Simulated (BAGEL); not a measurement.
**SO2 (sulfur dioxide): PBE0/def2-TZVPP (density fitting with cc-pvqz-jkfit)**

What is the energy change on altering one bond length of SO2 (sulfur dioxide) at PBE0/def2-TZVPP (density fitting with cc-pvqz-jkfit)? 

Program for the calculation: BAGEL 1.2.2.

4 further runs of the same task are left out: 3 that didn't finish, 1 set aside as unsound or not needed.

**What was measured.**

From NIST CCCBDB, for the gas: dipole moment 1.63 D.

How close the calculation comes is told below.

### Step 1. The system as given

The species is SO2 (3 atoms), meant as a singlet with charge 0. SMILES: `O=S=O`. Geometry: relaxed at PBE0-D4/def2-TZVP.

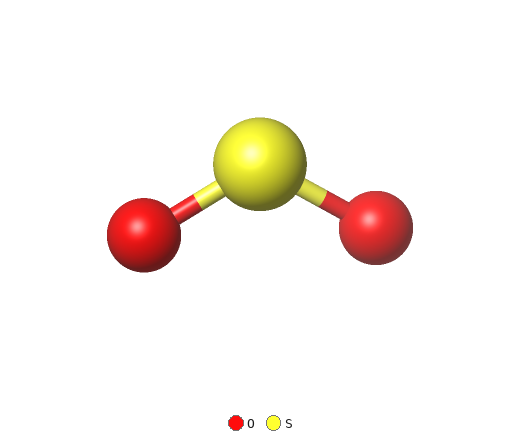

Viewed from a chosen angle; oxygen red, sulfur yellow.

### Step 2. The energy at PBE0/def2-TZVPP (density fitting with cc-pvqz-jkfit)

input.json

```json
{ "bagel": [

{
  "title": "molecule",
  "basis": "tzvpp",
  "df_basis": "cc-pvqz-jkfit",
  "angstrom": true,
  "geometry": [
    { "atom": "O", "xyz": [   -0.974420,    0.645900,   -0.459510 ] },
    { "atom": "S", "xyz": [    0.269520,    0.357380,    0.186790 ] },
    { "atom": "O", "xyz": [    0.704900,   -1.003280,    0.272720 ] }
  ]
},
{ "title": "ks", "xc_func": "pbe0" },
{ "title": "print", "file": "orbitals.molden", "orbitals": true }

]}
```

Run with:

```
$ BAGEL_NUM_THREADS=1 BAGEL input.json > input.out
```

The program printed:

```text
* using 1 threads per process

  ===============================================================
  ===============================================================

  *** Geometry ***

  { "atom" : "O", "xyz" : [     -1.841387,      1.220574,     -0.868348 ] },
  { "atom" : "S", "xyz" : [      0.509319,      0.675350,      0.352982 ] },
  { "atom" : "O", "xyz" : [      1.332068,     -1.895924,      0.515366 ] },

  Number of auxiliary basis functions:      360

  Since a DF basis is specified, we compute 2- and 3-index integrals:
    o Being stored without compression. Storage requirement is 0.031 GB

  Number of basis functions:      104
  Number of electrons      :       32

    * METHOD: MOLECULE                             0.15

  *** Kohn-Sham DFT ***

    * Removing 4102 points whose weight is below 1.00e-10
    * Grid points: 40616

  === Nuclear Repulsion ===
   108.3938218340

       - DIIS with orbital gradients will be used.

  === KS iteration (pbe0 / tzvpp) ===
      0       -363.60532318          0.43127502           0.17
      1       -398.62978596          0.22435987           0.16
      2       -395.71301642          0.44369930           0.17
      3       -459.99518778          0.42339744           0.17
      4       -441.67278336          0.45314260           0.17
      5       -546.87596943          0.06622880           0.17
      6       -547.67531125          0.04533519           0.17
      7       -548.31621149          0.01661579           0.17
      8       -548.38788752          0.00798698           0.17
      9       -548.39998193          0.00552395           0.17
     10       -548.41105033          0.00056520           0.17
     11       -548.41115446          0.00007614           0.17
     12       -548.41115659          0.00003161           0.17
     13       -548.41115692          0.00000314           0.17
     14       -548.41115693          0.00000083           0.17
     15       -548.41115693          0.00000124           0.17
     16       -548.41115693          0.00000055           0.17
     17       -548.41115693          0.00000004           0.17
     18       -548.41115693          0.00000001           0.17
     19       -548.41115693          0.00000001           0.16
    * SCF iteration converged.

    * Permanent dipole moment:
           (   -0.369390,    -0.489807,    -0.256005) a.u.

    * METHOD: KS                                   3.56

    * METHOD: PRINT                                0.03

  ===============================================================
```

Run time: 3.9 s. Hardware: 1 thread of Arm Neoverse V1, shared host; peak memory 0.23 GiB.

### Step 3. The distorted shape at the same level

calc.json

```json
{ "bagel" : [

{
  "title" : "molecule",
  "basis" : "tzvpp",
  "df_basis" : "cc-pvqz-jkfit",
  "angstrom" : true,
  "geometry" : [
    { "atom" : "O", "xyz" : [      -2.467113,       0.992116,      -1.235052 ] },
    { "atom" : "S", "xyz" : [       0.269520,       0.357380,       0.186790 ] },
    { "atom" : "O", "xyz" : [       0.704900,      -1.003280,       0.272720 ] }
  ]
},

{
  "title" : "ks",
  "xc_func" : "pbe0"
},

{
  "title" : "print",
  "file" : "orbitals.molden",
  "orbitals" : true
}

]}
```

Run with:

```
$ BAGEL_NUM_THREADS=1 BAGEL calc.json > calc.out
```

The program printed:

```text
* using 1 threads per process

  ===============================================================
  ===============================================================

  *** Geometry ***

  { "atom" : "O", "xyz" : [     -4.662168,      1.874828,     -2.333910 ] },
  { "atom" : "S", "xyz" : [      0.509319,      0.675350,      0.352982 ] },
  { "atom" : "O", "xyz" : [      1.332068,     -1.895924,      0.515366 ] },

  Number of auxiliary basis functions:      360

  Since a DF basis is specified, we compute 2- and 3-index integrals:
    o Being stored without compression. Storage requirement is 0.031 GB

  Number of basis functions:      104
  Number of electrons      :       32

    * METHOD: MOLECULE                             0.14

  *** Kohn-Sham DFT ***

    * Removing 2908 points whose weight is below 1.00e-10
    * Grid points: 41810

  === Nuclear Repulsion ===
    77.2240835472

       - DIIS with orbital gradients will be used.

  === KS iteration (pbe0 / tzvpp) ===
      0       -352.96428226          0.41688958           0.18
      1       -344.46282162          0.21082860           0.17
      2       -383.81978415          0.43104055           0.17
      3       -445.74434428          0.43223415           0.17
      4       -441.65270133          0.43675887           0.17
      5       -516.65069682          0.15642684           0.17
      6       -537.98948352          0.10264649           0.16
      7       -501.41467532          0.13896516           0.17
      8       -543.74417998          0.07861975           0.17
      9       -546.41298774          0.05090965           0.17
     10       -540.76820511          0.04477237           0.17
     11       -546.29830611          0.03934808           0.17
     12       -546.26596515          0.04025133           0.17
     13       -546.30035922          0.03990256           0.17
     14       -546.27059042          0.03932822           0.17
     15       -545.96176737          0.04553422           0.17
     16       -539.21903061          0.05714744           0.17
     17       -547.10307149          0.03532455           0.16
     18       -547.61041143          0.02744173           0.16
     19       -548.02444899          0.01212872           0.17
     20       -546.92915516          0.03451088           0.16
     21       -547.67034274          0.02568043           0.17
     22       -546.50654789          0.03859179           0.17
     23       -546.63037211          0.03909750           0.16
     24       -546.67245937          0.03907065           0.16
     25       -547.90809510          0.01704404           0.16
     26       -546.89042275          0.03280658           0.16
     27       -547.60976822          0.02676287           0.16
     28       -546.52822893          0.03900754           0.17
     29       -546.38999471          0.03884413           0.17
     30       -546.62533499          0.03856304           0.17
     31       -546.81280823          0.04037064           0.17
     32       -548.06411515          0.00425017           0.17
     33       -547.64251748          0.02491838           0.17
     34       -548.00684172          0.01060671           0.17
     35       -547.92981052          0.01556178           0.17
     36       -548.04818663          0.00684352           0.17
     37       -548.07082112          0.00343714           0.17
     38       -548.06891526          0.00362985           0.17
     39       -548.07877097          0.00025532           0.17
     40       -548.07879313          0.00018212           0.17
     41       -548.07881116          0.00009035           0.17
     42       -548.07881638          0.00003571           0.17
     43       -548.07881727          0.00001314           0.18
     44       -548.07881743          0.00000108           0.17
     45       -548.07881742          0.00000206           0.17
     46       -548.07881743          0.00000073           0.17
     47       -548.07881743          0.00000005           0.17
     48       -548.07881743          0.00000002           0.17
     49       -548.07881743          0.00000001           0.17
     50       -548.07881743          0.00000001           0.17
     51       -548.07881743          0.00000001           0.18
    * SCF iteration converged.

    * Permanent dipole moment:
           (   -1.229338,    -0.108988,    -0.682602) a.u.

    * METHOD: KS                                   9.02

    * METHOD: PRINT                                0.03

  ===============================================================
```

It took 9.3 s on 1 thread of Arm Neoverse V1, shared host; peak memory 0.24 GiB.

### Step 4. What came out

At PBE0/def2-TZVPP (density fitting with cc-pvqz-jkfit):

```
                                                         quantity          value
                                        first shape: total energy  -548.41116 Eh
                                       first shape: dipole moment         1.69 D
                                         first shape: HOMO energy       -9.52 eV
                                         first shape: LUMO energy       -3.35 eV
                                       first shape: HOMO–LUMO gap        6.17 eV
                                    distorted shape: total energy  -548.07882 Eh
                                   distorted shape: dipole moment         3.58 D
                                     distorted shape: HOMO energy       -7.38 eV
                                     distorted shape: LUMO energy       -6.02 eV
                                   distorted shape: HOMO–LUMO gap        1.35 eV
energy change with the O1–S2 bond stretched from 1.431 to 3.149 Å       9.043 eV
```

In words: One bond (distorted shape) is far stretched, which a spin-restricted single reference describes badly; a broken-symmetry solution may lie lower. With the O1–S2 bond stretched from 1.431 to 3.149 Å the energy rises by 9.04 eV (209 kcal/mol). A restricted reference can't describe the breaking bond well at this length. Experiment gives 1.63 D for the dipole moment (NIST CCCBDB), so the computed value is 0.06 D (4 %) too high.
